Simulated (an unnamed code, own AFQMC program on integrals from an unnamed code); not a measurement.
**SiC (singlet): AFQMC on the coupled-cluster ladder at distance Si1–C2 = 1.636 Å, 6-31G**

Aim: compute SiC (singlet) with auxiliary-field quantum Monte Carlo on the same integrals as coupled cluster, and set the energies side by side.

Program: unnamed code, Gaussian basis, and an in-house AFQMC program on its integrals; all values are calculated. Level of theory: 6-31G, frozen cores. These are calculated values, not measurements.

The runs, in order: Full CI; PBE (unrestricted); r2SCAN (unrestricted); PBE0 (unrestricted); B3LYP (unrestricted); wB97M-V (unrestricted); CCSD(T) on RHF; B2PLYP (unrestricted); Full CI; CCSDT(Q) on RHF; CCSDTQ on RHF; Phaseless AFQMC, CISD trial on RHF; Phaseless AFQMC, single-determinant trial on RHF; Free-projection AFQMC, CISD trial on RHF; UHF; Full CI; Full CI (triplet); CCSDT(Q) on UHF; CCSDTQ on UHF; Phaseless AFQMC, CISD trial on UHF; Free-projection AFQMC, CISD trial on UHF; Phaseless AFQMC, first-order trial on UHF.

16 further runs of the same task are left out: 3 for a known fault of the program, 13 that didn't finish.

## Step 1: The system

The geometry derives from a PBE0/def2-TZVP stationary point (not a proven minimum). One bond is set to the value named and the two fragments are kept rigid.

2 atoms, charge 0, spin multiplicity 1.

Atoms are counted from 1 here; the program's logs count them from 0.

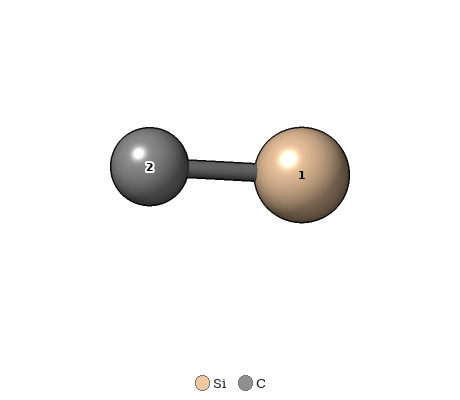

The structure; silicon light orange, carbon grey; atoms are numbered from 1 in the order of the file.

Coordinates:

```
Si    0.0000    0.0000    0.0000
C     0.0000    0.0000    1.6358
```

## Step 2: Full CI

File in.yaml:

```yaml
crystal:
  periodic: [false, false, false]
  atoms:
    - {symbol: Si, position_ang: [0.000000, 0.000000, 0.000000]}
    - {symbol: C, position_ang: [0.000000, 0.000000, 1.635786]}
basis:
  gaussian: {orbitals: 6-31G}
correlation: {method: fci, electrons: outside_noble_gas}
```

Launch:

```
$ dft run in.yaml --threads 1 --pin off --events-out ev --progress --plain --max-ram 24576MiB --backend cuda --devices 0, --max-vram 18GiB
```

Log, cut to the lines that bear on the results:

```text
Functional definition: HF
  name "HF"
  cite "Fock, Z. Phys. 61, 126 (1930) doi:10.1007/BF01340294"
  parent pbe
[...]
454 factors; integrals over basis functions are off by at most 6.6e-8 eV
[...]
mean field -8883.51737139 eV, -326.4632419342 hartree, gradient 2.3e-6 eV, S^2 0.000000; 11 other end points of the search recorded, 0 dependent functions left out; unrestricted orbitals would lower it
determinant -8883.50456898 eV, -326.4627714544 hartree, with singles and doubles -8887.02117232 eV, -326.5920042433 hartree
determinant -8883.35917117 eV, -326.4574281835 hartree, with singles and doubles -8888.67553764 eV, -326.6528010477 hartree
unrestricted determinant -8885.20245349 eV, -326.5251675591 hartree, S^2 1.3927
6 core orbitals not correlated: weight in the atoms' cores, before any rotation towards them, 1.000 or more for the frozen orbitals, at most 0.000 for the correlated occupied ones
reference -8883.50456898 eV, -326.4627714544 hartree; 4, 4 occupied and 12, 12 virtual orbitals, 454 factors
state -8889.18709022 eV, -326.6716002583 hartree
6 core orbitals not correlated: weight in the atoms' cores, before any rotation towards them, 1.000 or more for the frozen orbitals, at most 0.000 for the correlated occupied ones
state -8889.19029472 eV, -326.6717180215 hartree
Total energy: -8889.19029472 eV, -326.6717180215 hartree
```

Run time: 40 s. Hardware: 1 × NVIDIA H100 80GB HBM3 with 1 thread of AMD EPYC 7R13 (Zen 3), shared host; peak host memory 1.5 GiB.

From the report: 828,944 determinants, symmetry A1.

## Step 3: PBE (unrestricted)

in.yaml, as its differences from that of step 2:

```diff
@@ -7,2 +7,4 @@
   gaussian: {orbitals: 6-31G}
-correlation: {method: fci, electrons: outside_noble_gas}
+magnetization: {spin_polarized: true, initial_magnetization: 0}
+hamiltonian: {xc: {name: PBE}}
+output: {orbitals: {seedname: orbitals}}
```

Launch:

```
$ dft run in.yaml --threads 1 --pin off --events-out ev --progress --plain --max-ram 8192MiB --backend cpu
```

Log, cut to the lines that bear on the results:

```text
Functional definition: PBE
  name "PBE"
  cite "Perdew, Burke & Ernzerhof, Phys. Rev. Lett. 77, 3865 (1996) doi:10.1103/PhysRevLett.77.3865"
  parent pbe
[...]
267 factors; integrals over basis functions are off by at most 8.5e-5 eV
[...]
mean field -8901.24079788 eV, -327.1145658443 hartree, gradient 5.7e-6 eV, S^2 0.895047; 15 other end points of the search recorded, 0 dependent functions left out
reference -8901.24082137 eV, -327.1145667076 hartree; 10, 10 occupied and 12, 12 virtual orbitals, 267 factors
Total energy: -8901.24082137 eV, -327.1145667076 hartree
```

It took 2.3 s on 1 thread of AMD EPYC 7R13 (Zen 3), shared host; peak memory 1.5 GiB.

From the report: ⟨S²⟩ of the determinant 0.895 (pure singlet: 0.00). The determinant is far from a pure spin state, so its energy mixes those of several spin states (harmless only where they are near-degenerate, as at dissociation).

## Step 4: r2SCAN (unrestricted)

in.yaml, as its differences from that of step 3:

```diff
@@ -8,3 +8,2 @@
 magnetization: {spin_polarized: true, initial_magnetization: 0}
-hamiltonian: {xc: {name: PBE}}
-output: {orbitals: {seedname: orbitals}}
+hamiltonian: {xc: {name: r2SCAN}}
```

The command is unchanged.

Log, cut to the lines that bear on the results:

```text
Functional definition: r2SCAN
  name "r2SCAN"
  cite "Furness, Kaplan, Ning, Perdew & Sun, J. Phys. Chem. Lett. 11, 8208 (2020) doi:10.1021/acs.jpclett.0c02405"
  cite "Furness, Kaplan, Ning, Perdew & Sun, J. Phys. Chem. Lett. 11, 9248 (2020) doi:10.1021/acs.jpclett.0c03077"
  parent r2scan
[...]
267 factors; integrals over basis functions are off by at most 8.5e-5 eV
[...]
mean field -8905.13805981 eV, -327.2577875788 hartree, gradient 2.4e-6 eV, S^2 0.984695; 20 other end points of the search recorded, 0 dependent functions left out
reference -8905.13806804 eV, -327.2577878810 hartree; 10, 10 occupied and 12, 12 virtual orbitals, 267 factors
Total energy: -8905.13806804 eV, -327.2577878810 hartree
```

It took 6 s on 1 thread of AMD EPYC 7R13 (Zen 3), shared host; peak memory 1.5 GiB.

From the report: ⟨S²⟩ of the determinant 0.985 (pure singlet: 0.00). The determinant is far from a pure spin state, so its energy mixes those of several spin states (harmless only where they are near-degenerate, as at dissociation).

## Step 5: PBE0 (unrestricted)

in.yaml, as its differences from that of step 4:

```diff
@@ -8,2 +8,3 @@
 magnetization: {spin_polarized: true, initial_magnetization: 0}
-hamiltonian: {xc: {name: r2SCAN}}
+hamiltonian: {xc: {name: PBE0}}
+output: {orbitals: {seedname: orbitals}}
```

Launched as before.

Log, cut to the lines that bear on the results:

```text
Functional definition: PBE0
  name "PBE0"
  cite "Adamo & Barone, J. Chem. Phys. 110, 6158 (1999) doi:10.1063/1.478522"
  cite "Perdew, Burke & Ernzerhof, Phys. Rev. Lett. 77, 3865 (1996) doi:10.1103/PhysRevLett.77.3865"
  parent pbe
[...]
267 factors; integrals over basis functions are off by at most 8.5e-5 eV
[...]
mean field -8901.71643616 eV, -327.1320452288 hartree, gradient 5.5e-6 eV, S^2 1.001376; 13 other end points of the search recorded, 0 dependent functions left out
reference -8901.71645418 eV, -327.1320458910 hartree; 10, 10 occupied and 12, 12 virtual orbitals, 267 factors
Total energy: -8901.71645418 eV, -327.1320458910 hartree
```

Run time: 1.6 s. Hardware: 1 thread of AMD EPYC 7R13 (Zen 3), shared host; peak memory 1.5 GiB.

From the report: ⟨S²⟩ of the determinant 1.001 (pure singlet: 0.00). The determinant is far from a pure spin state, so its energy mixes those of several spin states (harmless only where they are near-degenerate, as at dissociation).

## Step 6: B3LYP (unrestricted)

in.yaml, as its differences from that of step 5:

```diff
@@ -8,3 +8,2 @@
 magnetization: {spin_polarized: true, initial_magnetization: 0}
-hamiltonian: {xc: {name: PBE0}}
-output: {orbitals: {seedname: orbitals}}
+hamiltonian: {xc: {name: B3LYP}}
```

The command is unchanged.

Log, cut to the lines that bear on the results:

```text
Functional definition: B3LYP
  name "B3LYP"
  cite "Stephens, Devlin, Chabalowski & Frisch, J. Phys. Chem. 98, 11623 (1994) doi:10.1021/j100096a001"
  cite "Becke, Phys. Rev. A 38, 3098 (1988) doi:10.1103/PhysRevA.38.3098"
  cite "Lee, Yang & Parr, Phys. Rev. B 37, 785 (1988) doi:10.1103/PhysRevB.37.785"
  cite "Vosko, Wilk & Nusair, Can. J. Phys. 58, 1200 (1980) doi:10.1139/p80-159"
[...]
267 factors; integrals over basis functions are off by at most 8.5e-5 eV
[...]
mean field -8906.98928644 eV, -327.3258189025 hartree, gradient 4.6e-6 eV, S^2 0.980262; 12 other end points of the search recorded, 0 dependent functions left out
reference -8906.98944770 eV, -327.3258248287 hartree; 10, 10 occupied and 12, 12 virtual orbitals, 267 factors
Total energy: -8906.98944770 eV, -327.3258248287 hartree
```

Wall time 2.1 s (1 thread of AMD EPYC 7R13 (Zen 3), shared host); peak memory 1.5 GiB.

From the report: ⟨S²⟩ of the determinant 0.980 (pure singlet: 0.00). The determinant is far from a pure spin state, so its energy mixes those of several spin states (harmless only where they are near-degenerate, as at dissociation).

## Step 7: wB97M-V (unrestricted)

in.yaml, as its differences from that of step 6:

```diff
@@ -8,2 +8,3 @@
 magnetization: {spin_polarized: true, initial_magnetization: 0}
-hamiltonian: {xc: {name: B3LYP}}
+hamiltonian: {xc: {name: wB97M-V}}
+output: {orbitals: {seedname: orbitals}}
```

Launched as before.

Log, cut to the lines that bear on the results:

```text
Functional definition: wB97M-V
  name "wB97M-V"
  cite "Mardirossian & Head-Gordon, J. Chem. Phys. 144, 214110 (2016) doi:10.1063/1.4952647"
  cite "Becke, J. Chem. Phys. 107, 8554 (1997) doi:10.1063/1.475007"
  cite "Vydrov & Van Voorhis, J. Chem. Phys. 133, 244103 (2010) doi:10.1063/1.3521275"
  # Of w^i u^j: cxij and so on, Table III.
[...]
  gx(w, u) = 1 - cx + cx01*u + cx10*w
[...]
267 factors; integrals over basis functions are off by at most 8.5e-5 eV
103 factors; integrals over basis functions are off by at most 4.2e-6 eV
[...]
mean field -8905.36334226 eV, -327.2660665560 hartree, gradient 6.6e-6 eV, S^2 0.992616; 9 other end points of the search recorded, 0 dependent functions left out
reference -8905.36336978 eV, -327.2660675673 hartree; 10, 10 occupied and 12, 12 virtual orbitals, 267 factors
Total energy: -8905.36336978 eV, -327.2660675673 hartree
```

It took 4.6 s on 1 thread of AMD EPYC 7R13 (Zen 3), shared host; peak memory 1.5 GiB.

From the report: ⟨S²⟩ of the determinant 0.993 (pure singlet: 0.00). The determinant is far from a pure spin state, so its energy mixes those of several spin states (harmless only where they are near-degenerate, as at dissociation).

## Step 8: CCSD(T) on RHF

File in.yaml:

```yaml
crystal:
  periodic: [false, false, false]
  atoms:
    - {symbol: Si, position_ang: [0.000000, 0.000000, 0.000000]}
    - {symbol: C, position_ang: [0.000000, 0.000000, 1.635786]}
basis:
  gaussian: {orbitals: 6-31G}
magnetization: {spin_polarized: false}
correlation: {method: ccsd_t, electrons: outside_noble_gas, hamiltonian_folder: ham}
```

Launch:

```
$ dft run in.yaml --threads 1 --pin off --events-out ev --progress --plain --max-ram 24576MiB --backend cuda --devices 0, --max-vram 18GiB
```

Log, cut to the lines that bear on the results:

```text
Functional definition: HF
  name "HF"
  cite "Fock, Z. Phys. 61, 126 (1930) doi:10.1007/BF01340294"
  parent pbe
[...]
267 factors; integrals over basis functions are off by at most 8.5e-5 eV
[...]
mean field -8883.51728966 eV, -326.4632389309 hartree, gradient 2.3e-6 eV, S^2 0.000000; 11 other end points of the search recorded, 0 dependent functions left out; unrestricted orbitals would lower it
[...]
reference -8883.35907572 eV, -326.4574246757 hartree; 4, 4 occupied and 12, 12 virtual orbitals, 267 factors
second order -4.69021129 eV of doubles, -0.00000000 eV of singles
cycle   1  -5.31833209 eV  change   -2.0e-3 eV  update   2.8e-3
[...]
cycle  11  -5.32033760 eV  change    1.7e-6 eV  update   1.1e-6
perturbative correction -0.45689368 eV, -0.0167905329 hartree
Total energy: -8889.13630700 eV, -326.6697340091 hartree
```

Run time: 17 s. Hardware: 1 × NVIDIA H100 80GB HBM3 with 1 thread of AMD EPYC 7R13 (Zen 3), shared host; peak host memory 1.5 GiB.

From the report: correlation -5.7772 eV; T1 0.091; largest double amplitude 0.21.

This run also writes the integrals to the folder ham.

## Step 9: B2PLYP (unrestricted)

File in.yaml:

```yaml
crystal:
  periodic: [false, false, false]
  atoms:
    - {symbol: Si, position_ang: [0.000000, 0.000000, 0.000000]}
    - {symbol: C, position_ang: [0.000000, 0.000000, 1.635786]}
basis:
  gaussian: {orbitals: 6-31G}
magnetization: {spin_polarized: true, initial_magnetization: 0}
hamiltonian: {xc: {name: B2PLYP}}
correlation: {electrons: outside_noble_gas}
```

Launch:

```
$ dft run in.yaml --threads 1 --pin off --events-out ev --progress --plain --max-ram 8192MiB --backend cpu
```

Log, cut to the lines that bear on the results:

```text
Functional definition: B2PLYP
  name "B2PLYP"
  cite "Grimme, J. Chem. Phys. 124, 034108 (2006) doi:10.1063/1.2148954"
  cite "Becke, Phys. Rev. A 38, 3098 (1988) doi:10.1103/PhysRevA.38.3098"
  cite "Lee, Yang & Parr, Phys. Rev. B 37, 785 (1988) doi:10.1103/PhysRevB.37.785"
[...]
267 factors; integrals over basis functions are off by at most 8.5e-5 eV
[...]
mean field -8900.23483207 eV, -327.0775972829 hartree, gradient 2.1e-6 eV, S^2 1.071612; 12 other end points of the search recorded, 0 dependent functions left out
6 core orbitals not correlated: weight in the atoms' cores, before any rotation towards them, 1.000 or more for the frozen orbitals, at most 0.000 for the correlated occupied ones
reference -8900.23493491 eV, -327.0776010619 hartree; 4, 4 occupied and 12, 12 virtual orbitals, 267 factors
second order -4.18516154 eV of doubles, -0.00000000 eV of singles
Total energy: -8901.36492852 eV, -327.1191275614 hartree
```

Run time: 2 s. Hardware: 1 thread of AMD EPYC 7R13 (Zen 3), shared host; peak memory 1.5 GiB.

From the report: ⟨S²⟩ of the determinant 1.072 (pure singlet: 0.00). The determinant is far from a pure spin state, so its energy mixes those of several spin states (harmless only where they are near-degenerate, as at dissociation).

## Step 10: Full CI

File in.yaml:

```yaml
hamiltonian:
  integrals:
    folder: ../ham
correlation: {method: fci}
```

Launch:

```
$ dft run in.yaml --threads 1 --pin off --events-out ev --progress --plain --max-ram 24576MiB --backend cuda --devices 0, --max-vram 18GiB
```

Log:

```text
Functional definition: HF
  name "HF"
  cite "Fock, Z. Phys. 61, 126 (1930) doi:10.1007/BF01340294"
  parent pbe
  exchange = exact_x
  correlation = 0
reference -8883.35907572 eV, -326.4574246757 hartree; 4, 4 occupied and 12, 12 virtual orbitals, 267 factors
state -8889.19020876 eV, -326.6717148625 hartree
Total energy: -8889.19020876 eV, -326.6717148625 hartree
```

Wall time 24 s (1 × NVIDIA H100 80GB HBM3 with 1 thread of AMD EPYC 7R13 (Zen 3), shared host); peak host memory 1.5 GiB.

From the report: 828,944 determinants.

## Step 11: CCSDT(Q) on RHF

File in.yaml:

```yaml
crystal:
  periodic: [false, false, false]
  atoms:
    - {symbol: Si, position_ang: [0.000000, 0.000000, 0.000000]}
    - {symbol: C, position_ang: [0.000000, 0.000000, 1.635786]}
basis:
  gaussian: {orbitals: 6-31G}
magnetization: {spin_polarized: false}
correlation: {method: ccsdt_q, electrons: outside_noble_gas}
```

Same command.

Log, cut to the lines that bear on the results:

```text
Functional definition: HF
  name "HF"
  cite "Fock, Z. Phys. 61, 126 (1930) doi:10.1007/BF01340294"
  parent pbe
[...]
454 factors; integrals over basis functions are off by at most 6.6e-8 eV
[...]
mean field -8883.51737139 eV, -326.4632419342 hartree, gradient 2.3e-6 eV, S^2 0.000000; 11 other end points of the search recorded, 0 dependent functions left out; unrestricted orbitals would lower it
[...]
reference -8883.35917117 eV, -326.4574281835 hartree; 4, 4 occupied and 12, 12 virtual orbitals, 454 factors
second order -4.69022761 eV of doubles, -0.00000000 eV of singles
cycle   1  -4.32293152 eV  change    3.7e-1 eV  update   2.0e-1
[...]
cycle  19  -5.75511850 eV  change    6.5e-9 eV  update   5.1e-7
perturbative correction -0.10108382 eV, -0.0037147620 hartree
Total energy: -8889.21537350 eV, -326.6726396495 hartree
```

Run time: 21 s. Hardware: 1 × NVIDIA H100 80GB HBM3 with 1 thread of AMD EPYC 7R13 (Zen 3), shared host; peak host memory 1.5 GiB.

From the report: correlation -5.8562 eV; T1 0.094; largest double amplitude 0.28.

## Step 12: CCSDTQ on RHF

in.yaml, as its differences from that of step 11:

```diff
@@ -8,2 +8,2 @@
 magnetization: {spin_polarized: false}
-correlation: {method: ccsdt_q, electrons: outside_noble_gas}
+correlation: {method: ccsdtq, electrons: outside_noble_gas}
```

Launched as before.

Log, cut to the lines that bear on the results:

```text
Functional definition: HF
  name "HF"
  cite "Fock, Z. Phys. 61, 126 (1930) doi:10.1007/BF01340294"
  parent pbe
[...]
454 factors; integrals over basis functions are off by at most 6.6e-8 eV
[...]
mean field -8883.51737139 eV, -326.4632419342 hartree, gradient 2.3e-6 eV, S^2 0.000000; 11 other end points of the search recorded, 0 dependent functions left out; unrestricted orbitals would lower it
[...]
6 core orbitals not correlated: weight in the atoms' cores, before any rotation towards them, 1.000 or more for the frozen orbitals, at most 0.000 for the correlated occupied ones
reference -8883.35917117 eV, -326.4574281835 hartree; 4, 4 occupied and 12, 12 virtual orbitals, 454 factors
second order -4.69022761 eV of doubles, -0.00000000 eV of singles
cycle   1  -4.32293073 eV  change    3.7e-1 eV  update   2.0e-1
[...]
cycle  22  -5.81767797 eV  change   -7.3e-7 eV  update   2.9e-7
Total energy: -8889.17684914 eV, -326.6712239055 hartree
```

It took 26 s on 1 × NVIDIA H100 80GB HBM3 with 1 thread of AMD EPYC 7R13 (Zen 3), shared host; peak host memory 1.5 GiB.

From the report: correlation -5.8177 eV; T1 0.094; largest double amplitude 0.29.

[end of part 1 of 3]
